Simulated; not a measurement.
```yaml
crystal:
  lattice:
    - [6.33800, 0.00000, 0.00000]
    - [0.00000, 6.33800, 0.00000]
    - [0.00000, 0.00000, 6.33800]
  atoms:
    - { symbol: Nd, position: [0.00000, 0.00000, 0.00000] }
    - { symbol: Nd, position: [0.50000, 0.50000, 0.00000] }
    - { symbol: Nd, position: [0.50000, 0.00000, 0.50000] }
    - { symbol: Nd, position: [0.00000, 0.50000, 0.50000] }
    - { symbol: Sb, position: [0.50000, 0.00000, 0.00000] }
    - { symbol: Sb, position: [0.00000, 0.50000, 0.00000] }
    - { symbol: Sb, position: [0.00000, 0.00000, 0.50000] }
    - { symbol: Sb, position: [0.50000, 0.50000, 0.50000] }
```

Space group Fm-3m; computed pressure about 2 GPa in this cell; the SCF solution may not be the lowest one; no Hubbard U on the f states and no spin–orbit coupling; the program warned that an open shell was started evenly filled; spin-polarised.

All numbers below come from Kohn-Sham DFT of a periodic cell, PBE, built-in PAW.

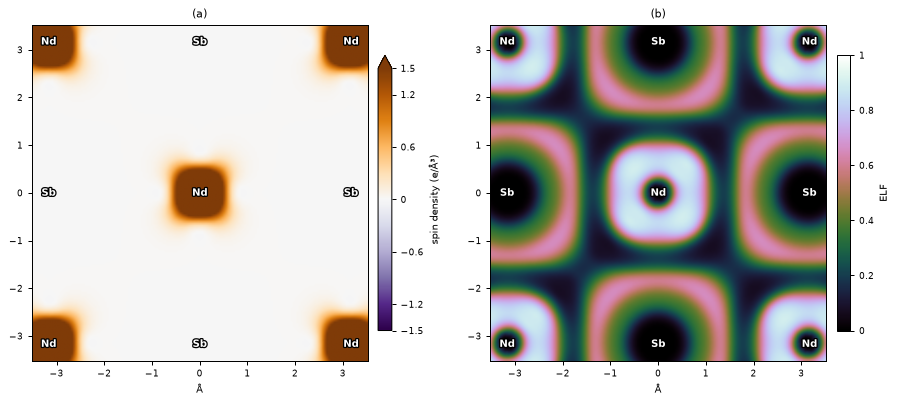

NdSb. (a) spin density (up minus down); (b) electron localisation function on the (100) plane of the conventional cell.

In a PAW calculation such maps are meaningful between the atoms, not at the nuclei.

Question: What do the fields say about this system?

Answer: The plane passes through Nd and Sb nuclei. Nd–Sb (3.17 Å): the ELF peaks at about 0.60 in the valence shell of Sb, 1.3 Å from its nucleus, and drops to about 0.20 between the two atoms: no shared electron pair shows on this line. The features right at Nd lie inside the PAW spheres, where the map follows smoothed inner orbitals and isn't to be read closely. The spin density sits on Nd: +3.1 μB (×4) in one cell of 8 atoms, with smaller moments on Sb (up to −0.10 μB): parallel moments, as they must be, since the calculation's own cell holds one magnetic site. The cell of the calculation (2 atoms) carries 3.0 μB of net spin moment.

Timing: the PBE single point behind this (2 atoms in its input) took 6.9 s (wall time) on 2 threads of Arm Neoverse V1, with a peak memory of 0.36 GiB. The command was `dft run input.yaml --threads 2 --pin off --max-ram 5632MiB --backend cpu --events-out ev --progress --plain --runs-dir out`. The host was shared with other jobs. The program was a development build.
